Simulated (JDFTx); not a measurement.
## Electronic structure of Hf in real space

Input file:

```
lattice \
    5.9175694818    -2.9587847410     0.0000000000 \
    0.0000000000     5.1247655000     0.0000000000 \
    0.0000000000     0.0000000000     9.3627437437
coords-type Lattice
ion Hf     0.6666666667     0.3333333333     0.7500000000 1
ion Hf     0.3333333333     0.6666666667     0.2500000000 1

ion-species pseudo/Hf.upf
elec-cutoff 29 232
elec-ex-corr gga-PBEsol
kpoint-folding 10 10 5
elec-smearing Fermi 0.0018374661
elec-n-bands 18
electronic-SCF nIterations 100 energyDiffThreshold 1e-09
electronic-minimize nIterations 30 energyDiffThreshold 1e-7
forces-output-coords Cartesian

dump-name run.$VAR
dump End Ecomponents EigStats BandEigs Kpoints Forces Stress ElecDensity Dtot KEdensity
```

Launched as:

```sh
jdftx -c 1 -i Hf.in -o Hf.out
```

Below, planes, directions and counts refer to the conventional cell (a = 3.13 Å, b = 3.13 Å, c = 4.95 Å, α = 90.00°, β = 90.00°, γ = 120.00°).

Space group P6₃/mmc; computed pressure about 3 GPa in this cell.

Method: Kohn-Sham DFT of a periodic cell, PBEsol, PseudoDojo-SR-PBEsol-0.4.1-standard in JDFTx.

Core electrons are replaced by pseudopotentials, and the valence fields are smoothed inside the atomic spheres.

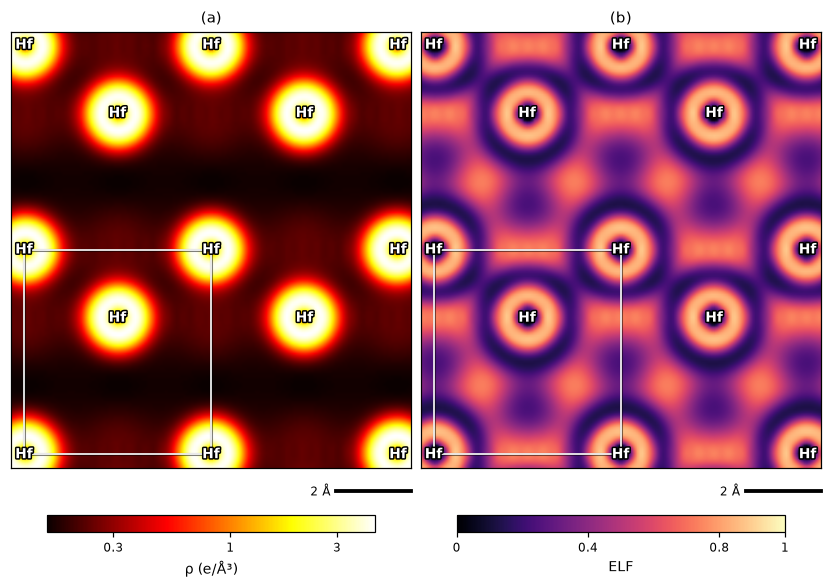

Figure 1. (a) valence charge density (pseudo); (b) electron localisation function on the (110) plane of the conventional cell.

What do the fields say about this system?

Answer. The section cuts through Hf sites.
Hf–Hf (3.07 Å): ρ is about 0.2 e/Å³ halfway; the ELF is about 0.25 at the midpoint (no shared electron pair shows on this line).
Between the atoms the lowest density in this plane is 0.15 e/Å³.
The ELF has a maximum of about 0.75 in the space between the atoms, 1.9 Å from four Hf atoms, on no atom or two-centre bond.
The features right at Hf lie inside the core regions, where the map follows smoothed inner orbitals and isn't to be read closely.

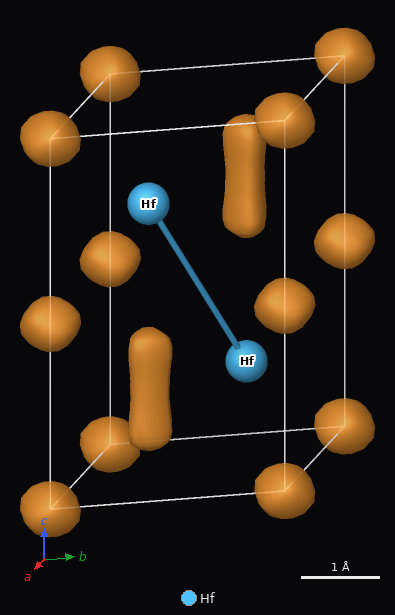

Figure 2. Isosurface of the ELF at 0.65 (orange), seen slightly off an axis. Core shells and regions of very low density are left out. Sticks mark near contacts.

Where are the electrons localised?

Answer. The surface consists of four pockets between the atoms, centred on no nucleus (multi-centre or interstitial), counted in one cell of 2 atoms. Regions shared between cells count once. There are no localised bonds or lone pairs at this value.


 Hf–Hf (3.13 Å): the ELF is about 0.25 at the midpoint; no shared electron pair shows on this line.

Timing: a run of the PBEsol equation of state behind this (2 atoms in its input) took 48 s on one thread of Intel Xeon Platinum 8488C (Sapphire Rapids). The host was shared with other jobs, which can slow a run.
